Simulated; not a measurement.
System: GaSb.

The calculation's input:

```
crystal:
  lattice:
    - [-1.5656635114, 2.5298994464, 3.0270961083]
    - [1.5656635114, -2.5298994464, 3.0270961083]
    - [1.5656635114, 2.5298994464, -3.0270961083]
  atoms:
    - { symbol: Ga, position: [0.0, 0.0, 0.0] }
    - { symbol: Sb, position: [0.5, 0.5, 0.0] }
basis:
  ecutwfc: 420
kpoints:
  mp_grid: { grid: [16, 16, 16] }
hamiltonian:
  xc: pbe
  pseudopotentials: { kind: paw, paw: { folder: soft_1 } }
scf:
  occupations: { method: gaussian, width: 0.15 }
output:
  forces: true
  stress: true
  eigenvalues: true
  write_density: true
  write_potential: true
  elf: true
  volumetric_format: npy
```

Command:

```sh
dft run input.yaml --threads 2 --pin off --max-ram 4096MiB --backend cpu --events-out ev --progress --plain --runs-dir out
```

Below, planes, directions and counts refer to the conventional cell (a = 3.13 Å, b = 5.06 Å, c = 6.05 Å, α = 90.00°, β = 90.00°, γ = 90.00°).

Space group Immm; a point of a scan over the structure, not its minimum; a structure from a database of computed crystals, not necessarily the ambient phase; changed on purpose from its base cell (strain +e along x and -e along y +0.0000, strain +e along z and -e/2 along x and y +0.0500); PAW files of the earlier set (soft_1).

The calculation used DFT PBE, scalar-relativistic, plane waves, PAW.

Predict the valence pseudo-density and electron localisation function between the atoms.

Answer. Ga–Sb (2.98 Å): the density is about 0.23 e/Å³ at the midpoint; the ELF is about 0.45 at the midpoint (no shared electron pair shows on this line).
Ga–Sb (3.03 Å): ρ at the midpoint is about 0.23 e/Å³; the ELF peaks at about 0.60 between the atoms.

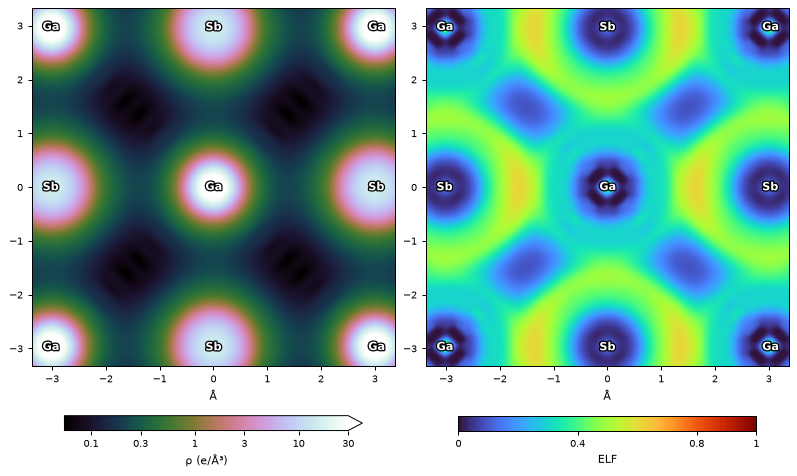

Computed valence pseudo-density and electron localisation function on the (110) plane of the conventional cell, in this order. 

In a PAW calculation such maps are meaningful between the atoms, not at the nuclei.

A run of the PBE single point behind this (2 atoms in its input) took 16 s of wall time on 2 threads of Intel Xeon Platinum 8488C (Sapphire Rapids), with a peak memory of 0.73 GiB. The host was shared, so the time is rough. The program was a development build.
